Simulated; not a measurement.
# Charge state 0 of Zn_B in B (R-3m), part 2 of 2

Aim: the structure, spin and electronic states of Zn_B in B (R-3m) with charge 0. The model is a cell of 96 host atoms with 1 B taken out and 1 Zn put in.

Plane-wave PAW DFT, PBEsol; relaxation and single points of a defect supercell.

So far: The starting structure; Relaxation, PBEsol.

### Step 3. Single point

Level of this step: plane-wave PAW DFT, PBEsol; single point of a neutral defect supercell on the structure relaxed with PBEsol; PAW set soft_1.

The relaxed structure is kept and the sampling changed to a 2×2×2 shifted mesh. This run also reports how far each state near the gap is spread, and the spin density at the nuclei.

The sampling is now a 2×2×2 shifted mesh.

q0_M1.point/input.yaml reads:

```yaml
crystal:
  checkpoint: "../q0_M1.relax.run"
  host: checkpoint
basis:
  ecutwfc: 420
  xc_grid: 2
hamiltonian:
  xc: pbesol
  pseudopotentials: { kind: paw, paw: { folder: soft_1 }, xc_functional: pbe }
kpoints:
  mp_grid: { grid: [2, 2, 2], shift: [0.5, 0.5, 0.5] }
magnetization:
  spin_polarized: true
  initial_magnetization: 1
  spin_locking: { lock_magnetization: hard }
scf:
  occupations: { method: fermi_dirac, width: 0.01 }
  max_iter: 80
output:
  forces: true
  eigenvalues: true
  charged_corrections:
    epsilon: [10.4, 10.4, 7.74]
    static_epsilon: [10.58, 10.58, 7.78]
    defect_position: [0.610794, 0.610794, 0.314904]
  eigenstates: { localisation: true }
  populations: true
  efg: {}
  band_densities: [{ bands: [v1, v1] }, { bands: [c1, c1] }]
  write_density: true
  write_potential: true
  volumetric_format: npy
  elf: true
checkpoint:
  read: "../q0_M1.relax.run"
  write: "../q0_M1.point.run"
  compress: false
  write_wavefunctions: false
  write_every: 100000
```

On the command line:

```
$ dft run input.yaml --threads 4 --pin off --max-ram 7536MiB --backend cpu --events-out ev --progress --plain --runs-dir out
```

Numbers of over 12 decimals in the logs are rounded to 6 here.

What it wrote:

```text
[...]
crystal.checkpoint: the structure is that of <dir>, a `relax` run, at its step 10: its result, under pbesol at a charge of 0 e; 96 atoms read, 0 with a starting moment; crystal.structure_sha256 for this input is
[...]
Crystal: 96 atoms, lattice volume = 686.379 Å³
Basis set: ecut = 420 eV, 13449 PW (Γ), exchange–correlation on 144×144×144 points (8 copies of the dense FFT grid, shifted against one another)
Bands: 245, of which v1, the nominal top of the filled ones, is band 149 counted from 1 (148 counted from 0)
Symmetry: 1 space group operations
[...]
k-points: 4 of 8 (time reversal used)
[...]
Stability of the state it starts from, as read at its close in the collinear treatment: not read negative (Ritz values of 1 − χ₀K, real part plus size of imaginary part, from 1.2 to 2.7, by its mixing steps under no symmetry); [...]
Starting moments: Σ|m| = 1 μB on 96 of 96 sites; this step starts from the density that it was given
[...]
iter 1 solved again at ethr=1.14e-4 eV; its pass at ethr=3.10e-3 eV (dr2=3.39e-1 eV) is discarded
[...]
SCF iter  10: F=-17781.374319 eV  HF=-17781.374319 eV  |F-HF|=2.10e-9  |Δ(HF+E_count)|=   4.57e-9  Δρ=4.10e-7 (↑2.45e-7 ↓4.10e-7)  dr2=4.53e-9  dr2_m=2.71e-10  M=1.000 μB ∫|m|=1.026 μB  ethr=1.39e-11  ⟨swp⟩=7.1  Hψ=9128  notcnv=0
SCF 1 converged in 10 iterations: F = -17781.374319 eV  dr2 = 4.53e-9
[...]
SCF converged after 10 iterations
[...]
Magnetization: 1.0000 μB (149.0000 up, 148.0000 down)
Absolute magnetization: 1.0270 μB (∫|ρ↑−ρ↓|, with the PAW one-centre terms)
[...]
Per-site moments (μB) at R_I (Å): [(0.00124717, 0.687434), (0.00116738, 0.686104), (0.00124723, 0.687423), [... 93 left out ...]
Free energy (F): -17781.374319 eV
[...]
Internal energy: -17781.371493 eV  (E = F + TS)
E sigma→0 (E₀):  -17781.372906 eV
Entropy (-TS):   -0.002826 eV (-0.029 meV/atom)
Fermi energy:    9.444167 (↑ 10.294871, ↓ 9.053896) eV
[...]
--- Forces (eV/Å), atoms counted from 1 ---
  atom   1  B     -0.11048642     0.06132064     0.06880502
  atom   2  B      0.00039881    -0.14946740     0.07485024
  [... 26 atoms left out ...]
  atom  29  B     -0.05177897    -0.07964132    -0.20437230
  [... 5 atoms left out ...]
  atom  35  B     -0.26058845    -0.18521863     0.22841476
  atom  36  B     -0.15649781     0.02455358     0.05858813
  [... 15 atoms left out ...]
  atom  52  B      0.05234490    -0.08083960    -0.20330841
  [... 5 atoms left out ...]
  atom  58  B      0.26066382    -0.18838713     0.22871383
  [... 1 atom left out ...]
  atom  60  B      0.15794306     0.02544619     0.05846662
  [... 13 atoms left out ...]
  atom  74  B     -0.00004020    -0.31824649     0.21224536
  [... 4 atoms left out ...]
  atom  79  B     -0.06147181     0.03711258    -0.00667873
  atom  80  Zn    -0.00240732     0.11386772     0.04323711
  atom  81  B      0.06299775     0.04189038    -0.00664407
  [... 15 atoms left out ...]
  max |Σ_I F_I| component: 1.64e-5 eV/Å
--- PAW observables at the nuclei: V_zz in 10²¹ V/m², potentials from the cell's mean, atoms counted from 1 ---
  [... 56 lines on atoms farther from the defect left out ...]
  atom  29  B  V_zz =    -1.373324   η = 0.0588   by run symmetry: allowed
            electrostatic potential = -327.004214 V   contact ρ = 482.170167 e/Å³   contact ρ_s (e/Å³): all electrons +0.005708, valence +0.045085
  [... 10 lines on atoms farther from the defect left out ...]
  atom  35  B  V_zz =    +0.656357   η = 0.5213   by run symmetry: allowed
[...]
atom  36  B  V_zz =    -0.760378   η = 0.9005   by run symmetry: allowed
[...]
atom  52  B  V_zz =    -1.373256   η = 0.0583   by run symmetry: allowed
[...]
atom  58  B  V_zz =    +0.655831   η = 0.5221   by run symmetry: allowed
[...]
atom  60  B  V_zz =    -0.760064   η = 0.8995   by run symmetry: allowed
[...]
atom  74  B  V_zz =    -1.568259   η = 0.2392   by run symmetry: allowed
[...]
atom  79  B  V_zz =    +0.387019   η = 0.4639   by run symmetry: allowed
[...]
atom  80  Zn V_zz =   -12.050040   η = 0.4985   by run symmetry: allowed
[...]
atom  81  B  V_zz =    +0.386609   η = 0.4632   by run symmetry: allowed
[...]
--- Band table (eV; the first three rows and the last of 8) ---
[...]
[... further k-points left out ...]
--- Löwdin populations: 96 sites ---
  site symbol       q [e]    m [muB]
     0      B      3.0354     0.0026
     1      B      3.0339     0.0026
  [... 26 atoms left out ...]
    28      B      3.2223     0.0807
  [... 5 atoms left out ...]
    34      B      3.1468     0.0619
    35      B      2.9220     0.0048
  [... 15 atoms left out ...]
    51      B      3.2224     0.0807
  [... 5 atoms left out ...]
    57      B      3.1469     0.0619
  [... 1 atom left out ...]
    59      B      2.9221     0.0048
  [... 13 atoms left out ...]
    73      B      3.1548     0.1150
  [... 4 atoms left out ...]
    78      B      3.1696     0.0100
    79     Zn     10.3525     0.0171
    80      B      3.1697     0.0101
  [... 15 atoms left out ...]
  spilling = 0.006425 (of n_electrons = 297.000000)
--- Band densities, each state counted as filled ---
  window                                       electrons  max residual (eV)  cut levels
  bands: [v1, v1]                    1.000000 + 1.000000             2.2e-4           0
  bands: [c1, c1]                    1.000000 + 1.000000             1.7e-4           0
```

Wall time 2.1 min (4 threads of Arm Neoverse V2, shared host); peak memory 3.9 GiB.

Under PBEsol at a 2×2×2 shifted mesh the largest force component on this structure is 0.54 eV/Å, so it isn't at rest in these settings.

From eigenstates.tsv, first k-point; energies on the run's zero. The participation number counts the atoms that a state is spread over, of 96; bands count from 0.

```
spin  band  energy (eV)  occupation  participation  largest share on  share
down   141        8.002        1.00           49.3               B74   0.07
down   142        8.189        1.00           50.3               B51   0.04
down   143        8.290        1.00           36.4               B78   0.07
down   144        8.434        1.00           40.5               B42   0.03
down   145        8.525        1.00           45.5                B4   0.04
down   146        9.038        0.83           37.9               B92   0.03
down   147        9.083        0.05           26.7               B74   0.10
down   148        9.897        0.00           35.5               B35   0.07
down   149       10.768        0.00           89.9              Zn80   0.02
down   150       10.873        0.00           81.4               B10   0.02
down   151       10.883        0.00           78.9               B84   0.03
  up   143        8.273        1.00           36.6               B78   0.07
  up   144        8.421        1.00           40.7               B42   0.04
  up   145        8.492        1.00           47.0                B4   0.04
  up   146        8.952        1.00           27.4               B74   0.10
  up   147        9.024        1.00           38.1               B92   0.03
  up   148        9.834        1.00           35.8               B35   0.07
  up   149       10.755        0.00           89.8              Zn80   0.02
  up   150       10.861        0.00           81.8               B10   0.02
  up   151       10.871        0.00           80.6               B84   0.03
  up   152       10.982        0.00           74.5               B20   0.02
  up   153       11.090        0.00           71.9               B94   0.04
```

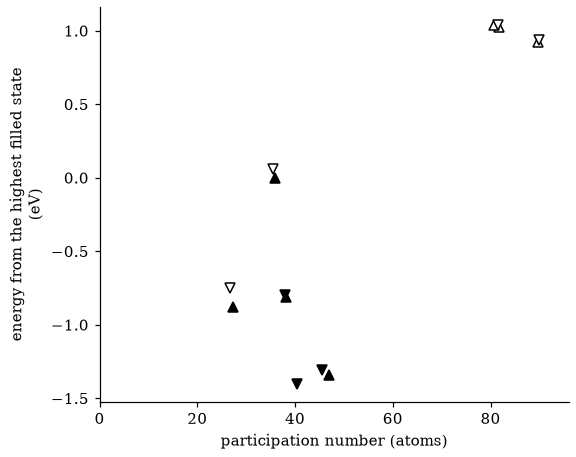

States next to the filling edge at the first k-point: energy against spread. Filled marks are occupied, open marks empty; triangles up and down are the spins.

Löwdin populations of the atoms near the centre, and their excess over far atoms of the same element, which can also hold differences between inequivalent host sites (the log counts sites from 0):

| atom | distance from the centre (Å) | electrons | excess |
| --- | --- | --- | --- |
| Zn80 | 0.37 | 10.352 | - |
| B74 | 1.83 | 3.155 | 0.178 |
| B35 | 1.86 | 3.147 | 0.170 |
| B58 | 1.87 | 3.147 | 0.170 |
| B29 | 1.98 | 3.222 | 0.245 |
| B52 | 1.98 | 3.222 | 0.245 |
| B79 | 2.15 | 3.170 | 0.193 |
| B81 | 2.15 | 3.170 | 0.193 |

The largest moments in the atoms' spheres: B74 0.04, Zn80 0.03, B52 0.03, B29 0.03, B58 0.03, B35 0.03 μB.

Contact couplings A = (2/3) μ0 ge μB gN μN ρs / (2S h), for each element's most abundant magnetic isotope:

```
atom  isotope  distance from the centre (Å)  contact spin density (e/Å³)  A (MHz)
 B86      11B                          4.32                        0.135     28.6
Zn80     67Zn                          0.37                        0.447     18.6
  B6      11B                          3.12                       0.0757     16.1
 B18      11B                          2.96                       0.0439      9.3
 B87      11B                          3.09                       0.0399      8.5
 B85      11B                          3.09                       0.0398      8.5
 B49      11B                          5.68                       0.0268      5.7
 B27      11B                          5.68                       0.0268      5.7
 B74      11B                          1.83                       0.0245      5.2
  B4      11B                          4.34                       0.0231      4.9
```

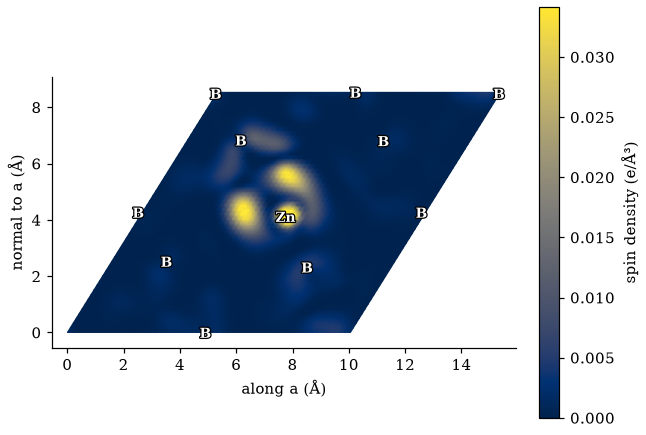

Spin density in the ac plane at fractional y = 0.611, through the centre, with atoms of B and Zn within 0.45 Å of it.

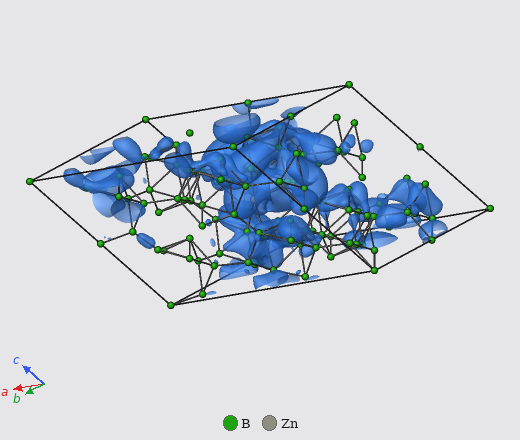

Surface of spin density = 0.0027 e/Å³, which holds about 70 % of the integral of its size. Bonds to atoms that aren't drawn are left out.

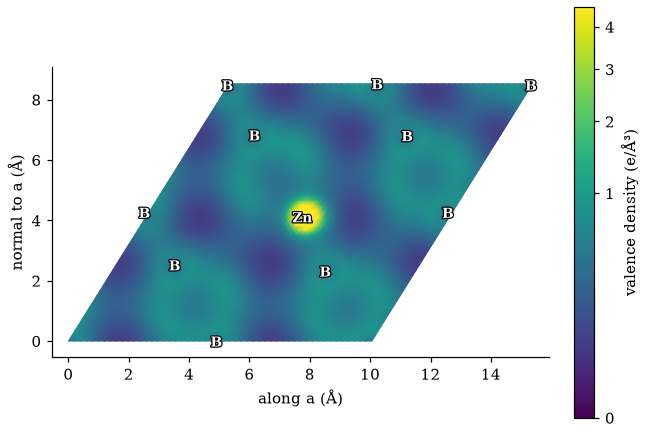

Valence density in the ac plane at fractional y = 0.611, through the centre, with atoms of B and Zn within 0.45 Å of it. It is the smooth field of the valence electrons, not physical close to the nuclei. The colour scale is stretched toward low values.

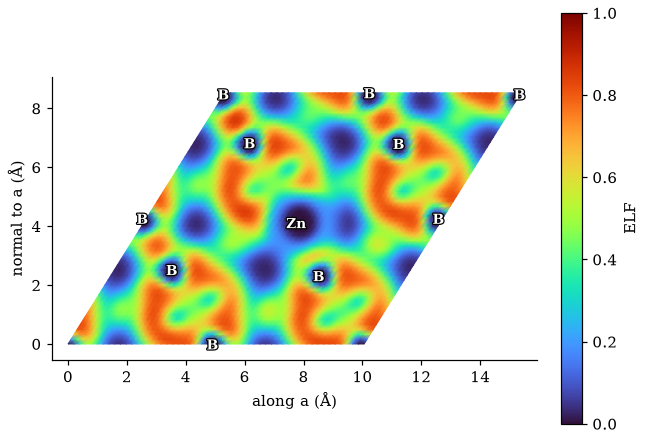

ELF in the ac plane at fractional y = 0.611, through the centre, with atoms of B and Zn within 0.45 Å of it. It is the smooth field of the valence electrons, not physical close to the nuclei.

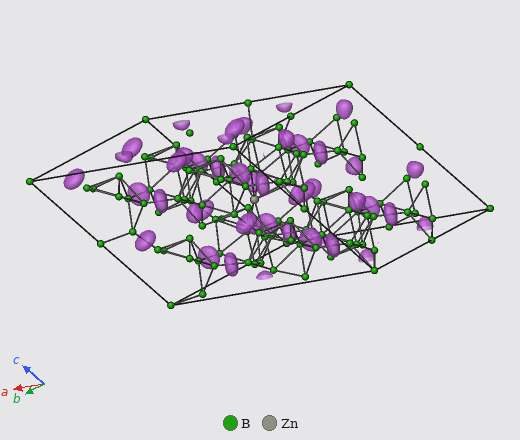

Surface of ELF = 0.85. Bonds to atoms that aren't drawn are left out.

From the caveats of place-levels on the PBEsol run of this state at a 2×2×2 shifted mesh, each cut to its opening words:

- charge 0 (1 μB): its sublattices stand up to 0.0113 Å off the host's, which by the two runs' forces adds about -0.05 eV to its energy against the host's, and moves the band [...]
- charge 0 (1 μB): its moments are held at its close (magnetization.spin_locking), by a field of 0.390 eV a Bohr magneton, and its energy and levels are of the state that this [...]

### Step 4. Summary of results

- charge: 0
- total moment: 1.00 μB, locked in the input
- energy gained in the first finished relaxation of this state as set up: 6.16 eV, from the randomly displaced start
- largest displacement from the ideal sites: 0.37 Å
- neighbours of Zn80: B 1.97, B 1.97, B 2.01, B 2.01, B 2.09, B 2.09 Å
- move of Zn80 off its site: 0.37 Å
- states at the filling edge: filled in part

**Reading.** At charge 0 the cell relaxes by 6.16 eV from its start (a figure that depends in part on that start) in its first finished relaxation; after the last one (PBEsol) atoms stand up to 0.37 Å from the ideal sites. place-levels (PBEsol) holds charge 0 at 1 μB. The energy fell by 6.155 eV from the randomly displaced start; against the sites as typed, Zn80 ends farthest off, by 0.37 Å, once the mean shift is taken out. Under PBEsol at a 2×2×2 shifted mesh, some levels at the filling edge are filled in part, under a smearing of 0.01 eV. Keep in mind: PBEsol makes the gap too small and tends to spread out bound carriers; force components of up to 0.54 eV/Å remain in a run at the final settings.

[Logs are printed without paths, hosts, clocks, repeated set-up lines and the standing remarks that a program may print on its own settings, such as how far it seeks lower states.]

[Hosts, paths, dates, database ids (printed as entryN), source tags and the programs' standing remarks are cut or masked in the printed files.]

[A defect's name tells the site on which it was built; relaxed atoms can leave that site.]

[For some hosts the program warned that the k-mesh of the response run may be too coarse for force constants and the static dielectric constant; such warnings are not shown here.]
